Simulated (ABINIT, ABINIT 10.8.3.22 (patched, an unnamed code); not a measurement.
# AlN (P6_3/mmc): G0W0 with ABINIT, start to end

How does a plane-wave GW calculation on AlN (P6_3/mmc) run from the first input to the gap?

Main program and level: ABINIT 10.8.3.22 (patched build); LDA and many-body steps on it, plane waves.

### 1. The structure

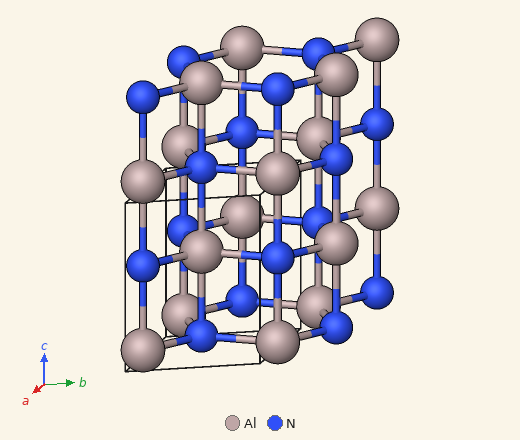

The starting structure, seen slightly off an axis (aluminium light grey, nitrogen blue). 2×2×2 cells are drawn.

The cell and positions are those that the Materials Project relaxed with its own functionals (PBE, PBE+U or r2SCAN), kept fixed. This is not the form that AlN usually takes at ambient conditions.

### 2. Ground state

This step: ABINIT 10.8.3.22 (patched build); DFT, LDA, plane waves, norm-conserving pseudopotentials.

The ground-state density comes first.

Contents of run.abi:

```
acell 3*1.0 Angstrom
rprim 
  3.312115741816 -0.000000000004 0.000000000000
  -1.656057870905 2.868376372688 0.000000000000
  0.000000000000 0.000000000000 4.187563000000
ntypat 2
znucl 13 7
natom 4
typat 1 1 2 2
xred 
  0.333333333333 0.666666666667 0.750000000000
  0.666666666667 0.333333333333 0.250000000000
  0.333333333333 0.666666666667 0.250000000000
  0.666666666667 0.333333333333 0.750000000000
pp_dirpath "pseudos"
pseudos "Al.upf, N.upf"
ecut 36
ngkpt 6 6 6
nshiftk 1
shiftk 0 0 0
kptopt 1
chksymbreak 0
nband 14
occopt 1
tolvrs 1e-10
nstep 60
prtwf 0
optforces 0
optstress 0
indata_prefix "in"
outdata_prefix "out"
tmpdata_prefix "tmp"
```

Launch:

```bash
abinit run.abi > log
```

Numbers of over 12 decimals in the logs are rounded to 6 here.

Output:

```text
.Version 10.8.3.22 of ABINIT. v10.8.2 released Aug 2026.

 Symmetries : space group P6_3/m m c (#194); Bravais hP (primitive hexag.)
================================================================================
 Values of the parameters that define the memory need of the present run
     intxc =       0    ionmov =       0      iscf =       7    lmnmax =       6
     lnmax =       6     mgfft =      45  mpssoang =       3    mqgrid =    3001
     natom =       4  nloc_mem =       1    nspden =       1   nspinor =       1
    nsppol =       1      nsym =      24    n1xccc =    2501    ntypat =       2
    occopt =       1   xclevel =       1
-    mband =          14        mffmem =           1         mkmem =          28
       mpw =        2800          nfft =       58320          nkpt =          28
================================================================================
  Rough estimation (10% accuracy) of disk space for files :
================================================================================

--------------------------------------------------------------------------------
------------- Echo of variables that govern the present computation ------------
--------------------------------------------------------------------------------
 -outvars: echo values of preprocessed input variables --------
            acell      1.8897261259E+00  1.8897261259E+00  1.8897261259E+00 Bohr

      chksymbreak           0
             ecut      3.60000000E+01 Hartree
-          fftalg         112

              ixc       -1012
              kpt      0.00000000E+00  0.00000000E+00  0.00000000E+00
                       1.66666667E-01  0.00000000E+00  0.00000000E+00
                       3.33333333E-01  0.00000000E+00  0.00000000E+00
                       5.00000000E-01  0.00000000E+00  0.00000000E+00
                       1.66666667E-01  1.66666667E-01  0.00000000E+00
                       3.33333333E-01  1.66666667E-01  0.00000000E+00
                       3.33333333E-01  3.33333333E-01  0.00000000E+00
                       0.00000000E+00  0.00000000E+00  1.66666667E-01
                       1.66666667E-01  0.00000000E+00  1.66666667E-01
   [... 17 further rows ...]
                       3.33333333E-01  1.66666667E-01  5.00000000E-01
                       3.33333333E-01  3.33333333E-01  5.00000000E-01
         kptrlatt        6    0    0      0    6    0      0    0    6
          kptrlen      3.75539499E+01
P           mkmem          28
            natom           4
            nband          14
            ngfft          36      36      45
             nkpt          28
            nstep          60
             nsym          24
           ntypat           2
              occ      2.000000  2.000000  2.000000  2.000000  2.000000  2.000000
                       2.000000  2.000000  0.000000  0.000000  0.000000  0.000000
                       0.000000  0.000000
        optforces           0
        optstress           0
            prtwf           0
            rprim      3.3121157418E+00 -4.0000000000E-12  0.0000000000E+00
[...]
spgroup         194

           tolvrs      1.00000000E-10

             xred      3.3333333333E-01  6.6666666667E-01  7.5000000000E-01
[...]
znucl       13.00000    7.00000

================================================================================

 chkinp: Checking input parameters for consistency.

================================================================================
== DATASET  1 ==================================================================
-   mpi_nproc: 1, omp_nthreads: -1 (-1 if OMP is not activated)

--- !DatasetInfo
iteration_state: {dtset: 1, }
dimensions: {natom: 4, nkpt: 28, mband: 14, nsppol: 1, nspinor: 1, nspden: 1, mpw: 2800, }
cutoff_energies: {ecut:  36.0, pawecutdg:  -1.0, }
electrons: {nelect:   1.60000000E+01, charge:   0.00000000E+00, occopt:   1.00000000E+00, tsmear:   1.00000000E-02, }

 Real(R)+Recip(G) space primitive vectors, cartesian coordinates (Bohr,Bohr^-1):
 R(1)=  6.2589916  0.0000000  0.0000000  G(1)=  0.1597701  0.0922433  0.0000000
 R(2)= -3.1294958  5.4204458  0.0000000  G(2)=  0.0000000  0.1844867  0.0000000
 R(3)=  0.0000000  0.0000000  7.9133472  G(3)=  0.0000000  0.0000000  0.1263688
 Unit cell volume ucvol=  2.6847237E+02 bohr^3
 Angles (23,13,12)=  9.00000000E+01  9.00000000E+01  1.20000000E+02 degrees

 getcut: wavevector=  0.0000  0.0000  0.0000  ngfft=  36  36  45
         ecut(hartree)=     36.000   => boxcut(ratio)=   2.05862

--- Pseudopotential description ------------------------------------------------
- Al Generated using ONCVPSP code by D. R. Hamann
- 13.00000   3.00000  180309                  znucl, zion, pspdat
12 -1012 2 -1 1854                            pspcod,pspxc,lmax,lloc,mmax
     nproj     2     2     2
  pspatm : epsatm=    0.57439143
         --- l  ekb(1:nproj) -->
[...]
pspatm: atomic psp has been read  and splines computed

- N Generated using ONCVPSP code by D. R. Hamann
-  7.00000   5.00000  180309                  znucl, zion, pspdat
12 -1012 1 -1 1058                            pspcod,pspxc,lmax,lloc,mmax
     nproj     2     2     0
  pspatm : epsatm=    5.30777321
         --- l  ekb(1:nproj) -->
[...]
pspatm: atomic psp has been read  and splines computed

   1.88229268E+02                                ecore*ucvol(ha*bohr**3)
--------------------------------------------------------------------------------

_setup2: Arith. and geom. avg. npw (full set) are    2770.097    2770.078

================================================================================

--- !BeginCycle
iteration_state: {dtset: 1, }
solver: {iscf: 7, nstep: 60, nline: 4, wfoptalg: 0, }
tolerances: {tolvrs: 1.00E-10, }

     iter   Etot(hartree)      deltaE(h)  residm     vres2
 ETOT  1  -25.364554650060    -2.536E+01 9.501E-02 9.773E+02
 ETOT  2  -25.433954184157    -6.940E-02 4.963E-02 7.267E+02
 ETOT  3  -25.670472669192    -2.365E-01 2.303E-02 2.857E+00
 ETOT  4  -25.671490715451    -1.018E-03 6.490E-03 6.610E-02
 ETOT  5  -25.671504993483    -1.428E-05 7.510E-03 1.440E-03
 ETOT  6  -25.671505136974    -1.435E-07 7.378E-03 9.892E-05
 ETOT  7  -25.671505175340    -3.837E-08 3.906E-03 1.504E-06
 ETOT  8  -25.671505175913    -5.734E-10 1.571E-03 9.397E-10
 ETOT  9  -25.671505175914    -2.771E-13 4.447E-04 4.426E-11

 At SCF step    9       vres2   =  4.43E-11 < tolvrs=  1.00E-10 =>converged.

--- !ResultsGS
iteration_state: {dtset: 1, }
comment   : Summary of ground state results
lattice_vectors:
- [  6.2589916,  -0.0000000,   0.0000000, ]
- [ -3.1294958,   5.4204458,   0.0000000, ]
- [  0.0000000,   0.0000000,   7.9133472, ]
lattice_lengths: [   6.25899,    6.25899,    7.91335, ]
lattice_angles: [ 90.000,  90.000, 120.000, ] # degrees, (23, 13, 12)
lattice_volume:   2.6847237E+02
convergence: {deltae: -2.771E-13, res2:  4.426E-11, residm:  4.447E-04, diffor:  0.000E+00, }
etotal    :  -2.56715052E+01
entropy   :   0.00000000E+00
fermie    :   2.74842722E-01
cartesian_stress_tensor: null
pressure_GPa: null
xred      :
- [  3.3333E-01,   6.6667E-01,   7.5000E-01, Al]
- [  6.6667E-01,   3.3333E-01,   2.5000E-01, Al]
- [  3.3333E-01,   6.6667E-01,   2.5000E-01,  N]
- [  6.6667E-01,   3.3333E-01,   7.5000E-01,  N]
cartesian_forces: null
force_length_stats: {min: null, max: null, mean: null, }

 Integrated electronic density in atomic spheres:
 ------------------------------------------------
 Atom  Sphere_radius  Integrated_density
[...]
4        2.00000          5.36280081
================================================================================

 ----iterations are completed or convergence reached----

 Mean square residual over all n,k,spin=   32.094E-07; max=  44.470E-05
 reduced coordinates (array xred) for    4 atoms
       0.333333333333      0.666666666667      0.750000000000
       0.666666666667      0.333333333333      0.250000000000
       0.333333333333      0.666666666667      0.250000000000
       0.666666666667      0.333333333333      0.750000000000
 rms dE/dt=  0.0000E+00; max dE/dt=  0.0000E+00; dE/dt below (all hartree)
    1       0.000000000000      0.000000000000      0.000000000000
    2       0.000000000000      0.000000000000      0.000000000000
    3       0.000000000000      0.000000000000      0.000000000000
    4       0.000000000000      0.000000000000      0.000000000000

 cartesian coordinates (angstrom) at end:
    1      2e-12     1.912251     3.140672
    2      1.656058     0.956125     1.046891
    3      2e-12     1.912251     1.046891
    4      1.656058     0.956125     3.140672
 length scales=  1.889726125908  1.889726125908  1.889726125908 bohr
              =  1.000000000000  1.000000000000  1.000000000000 angstroms
 prteigrs : about to open file out_EIG
 Fermi (or HOMO) energy (hartree) =   0.27484   Average Vxc (hartree)=  -0.41157
 Eigenvalues (hartree) for nkpt=  28  k points:
 kpt#   1, nband= 14, wtk=  0.00463, kpt=  0.0000  0.0000  0.0000 (reduced coord)
  -0.33554   -0.19833    0.02160    0.15479    0.15479    0.21596    0.21596    0.27484
   0.39603    0.43142    0.57190    0.57190    0.68118    0.68119
 prteigrs : prtvol=0 or 1, do not print more k-points.

--- !EnergyTerms
iteration_state     : {dtset: 1, }
comment             : Components of total free energy in Hartree
kinetic             :  1.64485010922262E+01
hartree             :  5.55346338320643E+00
xc                  : -8.51495491632127E+00
Ewald energy        : -2.21794904122372E+01
psp_core            :  7.01112252912072E-01
local_psp           : -1.61982292738659E+01
non_local_psp       : -1.48190730183384E+00
total_energy        : -2.56715051759136E+01
total_energy_eV     : -6.98557242857485E+02
band_energy         :  6.22492492156048E-01

== END DATASET(S) ==============================================================
================================================================================

 -outvars: echo values of variables after computation  --------
           etotal     -2.5671505176E+01
            nband          14
             nkpt          28
          spgroup         194
 [... the other variables as echoed above ...]

 Calculation completed.
```

Elapsed: 25 s, on 1 MPI rank of Arm Neoverse V2, shared host; peak memory 0.08 GiB.

Numbers from this step:

* total energy: -698.5572 eV
* gap: 3.298 eV
* k of the valence top: 0, 0, 0
* k of the conduction bottom: 0, 0, 0
* least direct gap: 3.298 eV

The gap is direct, at Γ.

[end of part 1 of 3]

[Paths, hosts, dates, memory and timing lines, banners, echoed tables and standing remarks are left out of the program output.]

[Logs are printed without paths, hosts, clocks, repeated set-up lines and the standing remarks that a program may print on its own settings, such as how far it seeks lower states.]

[Runs of the session that timed out or met a known fault of the program may be left out.]

[Hosts, paths, dates, database ids (printed as entryN), source tags and the programs' standing remarks are cut or masked in the printed files.]

[G0W0 gaps are taken among the corrected bands and points alone; a level outside them can change the order at an edge.]

[Where the unnamed code stands beside ABINIT at settings called matched, ABINIT's density can come from a denser mesh and the files from another edition; pairs whose starting gaps differed by over 0.03 eV were left out, so agreement reads better than it is.]
